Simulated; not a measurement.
# MoS2: a relaxation, part 2 of 2

The task: find the equilibrium cell of MoS2.

DFT PBEsol, scalar-relativistic, plane waves, PAW. Earlier steps stand in the parts before.

## 4. Relaxation repeated from the new cell

The input, input.yaml:

```yaml
crystal:
  lattice:
    - [3.1411847469, 0.0, 0.0]
    - [-1.5705923735, 2.7203457888, 0.0]
    - [0.0, 0.0, 6.124711447]
  atoms:
    - { symbol: Mo, position: [0.0, 0.0, 0.5] }
    - { symbol: S, position: [0.3333333333, 0.6666666667, 0.2410625189] }
    - { symbol: S, position: [0.6666666667, 0.3333333333, 0.7589374811] }
basis:
  ecutwfc: 420
kpoints:
  mp_grid: { grid: [18, 18, 8] }
hamiltonian:
  xc: pbesol
scf:
  occupations: { method: gaussian, width: 0.1 }
output:
  forces: true
  stress: true
  eigenvalues: true
  write_density: true
  write_potential: true
  elf: true
  volumetric_format: npy
relax:
  adjacent_minimum: "off"
  f_tol: 0.005
  max_steps: 80
  cell: { stress_tol: 0.05 }
```

Launch:

```
$ dft run input.yaml --threads 1 --pin off --max-ram 2560MiB --backend cpu --events-out ev --progress --plain --runs-dir out
```

The log of the run, shortened:

```text
Warning: RAYON_NUM_THREADS=1 ignored (pool sized by the plan → 1); use --threads N
[...]
Pseudopotentials: kind: paw
Pseudopotential: Mo, paw, valence charge 14, recommended cutoff 420 eV (normal), Mo.paw
Pseudopotential: S, paw, valence charge 6, recommended cutoff 420 eV (normal), S.paw
Functional definition: PBEsol
[...]
Crystal: 3 atoms, lattice volume = 52.336 Å³
Basis set: ecut = 420 eV, 1005 PW (Γ), exchange–correlation on 48×48×90 points (8 copies of the dense FFT grid, shifted against one another)
Bands: 17, of which v1, the nominal top of the filled ones, is band 13 counted from 1 (12 counted from 0)
Symmetry: 12 space group operations
Space group: P-3m1 (ITA 164), of the structure as read, at distance tolerance 3.7e-5 Å
k-points: 266 of 2592
[...]
SCF iter   1: F=—  HF=-6669.341208 eV  |F-HF|=—  |Δ(HF+E_count)|=         —  Δρ=5.52e-3  dr2=1.17e-2  ethr=1.77e-3  ⟨swp⟩=5.3  Hψ=24136  notcnv=0
[...]
--- Stress (GPa, compression-positive) ---
        0.016991      -0.000000      -0.000000
       -0.000000       0.016991      -0.000000
       -0.000000      -0.000000       0.015476
  P = ⅓ Tr σ = 0.0165 GPa (0.165 kbar)
--- Band table (eV; the first three rows and the last of 266) ---
  k-point 0: bands = ["-50.2388", "-24.3683", "-24.2098", "-24.2098", "-3.7882", "-2.1889", "4.2516", "7.5536", "7.5536", "9.6572", "9.8211", "10.5158", "10.5158", "11.3690", "11.3690", "14.5807", "14.5807"]
[...]
--- Relaxed structure (1 steps of the walk, 1 accepted, 1 SCFs on fresh bases) ---
  F+E_penalty+E_count = -6669.33888731 eV   max|allowed force component| = 1.208e-3 eV/Å   (the final SCF, on the basis selected at the relaxed cell)
  cell:  # Å, volume = 52.3363 Å³
    - [3.1411847469025447, 2.8867516610888066e-11, 0.0]
    - [-1.5705923734762723, 2.7203457887833626, 0.0]
    - [0.0, 0.0, 6.124711447]
  atoms:
    - { symbol: Mo, position: [0.0, 0.0, 0.5] }
    - { symbol: S, position: [0.3333333333333333, 0.6666666666666666, 0.2410625189] }
    - { symbol: S, position: [0.6666666666666667, 0.3333333333333333, 0.7589374811000001] }
```

It took 33 s on 1 thread of Arm Neoverse V1, shared host; peak memory 0.49 GiB.

Relaxation path:

```csv
step,E - E(step 1) (eV/cell),largest force component (eV/Å),pressure (GPa),volume (Å³)
1,0.0000,0.0012,0.02,52.34
2,0.0000,0.0012,0.02,52.34
```

Step 1 is the start. Step 2 repeats the geometry before it on a plane-wave basis chosen anew for that cell, so its energy need not be comparable with the rows above.

|  | before | after | change |
| --- | --- | --- | --- |
| a (Å) | 3.141 | 3.141 | 0.0 % |
| b (Å) | 3.141 | 3.141 | 0.0 % |
| c (Å) | 6.125 | 6.125 | 0.0 % |
| volume (Å³/atom) | 17.45 | 17.45 | 0.0 % |
| shortest distance (Å) | 2.409 | 2.409 | 0.0 % |
| space group (0.01 Å) | P-3m1 | P-3m1 | same |

The run keeps the 12 symmetry operations of the start, so it could not have lowered the symmetry.

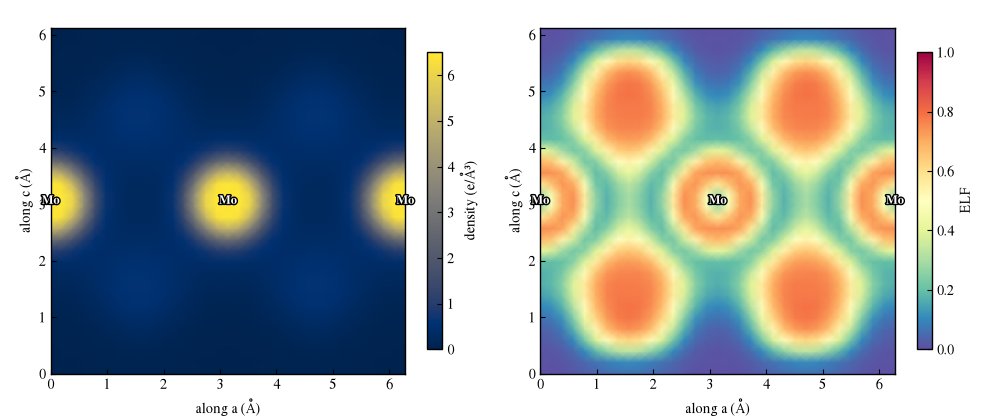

Density (left) and ELF (right) in a lattice plane of the grid's cell (edges 3.14 and 6.12 Å, at 0.000 of the third edge), which holds Mo. Only atoms in the plane are labelled. Both are smooth fields of the valence electrons: close to the nuclei they are not physical.

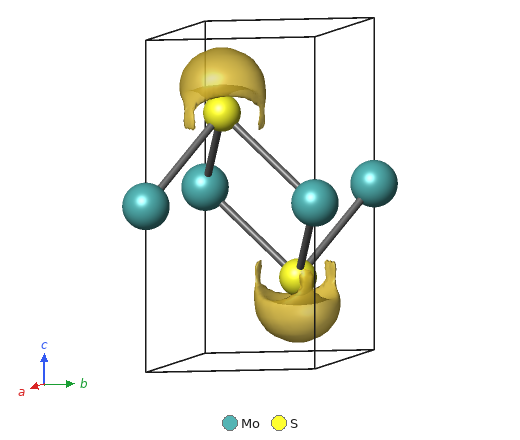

Surface of ELF = 0.85, drawn in one cell.

Maxima of ELF outside the ion cores: 0.95 beside S, off the lines to its neighbours, 0.9 Å from S.

## 5. Outcome

What follows sums up all 2 parts. Changes of volume or cell count from the first structure of part 1.

| quantity | value |
| --- | --- |
| relaxed cell | a = 3.141 Å, b = 3.141 Å, c = 6.125 Å, α = 90.00°, β = 90.00°, γ = 120.00° |
| space group (0.01 Å) | P-3m1 (No. 164) |
| volume | 17.45 Å³/atom |
| formation energy (elements from runs with the same settings, not shown) | -0.69 eV/atom |
| gap on the mesh | none (metal) |

What this shows: The cell shrank by 8.1 % in volume on relaxing. Layers here are held mostly by dispersion, which this level lacks, so their spacing and the stiffness across them are unreliable there.
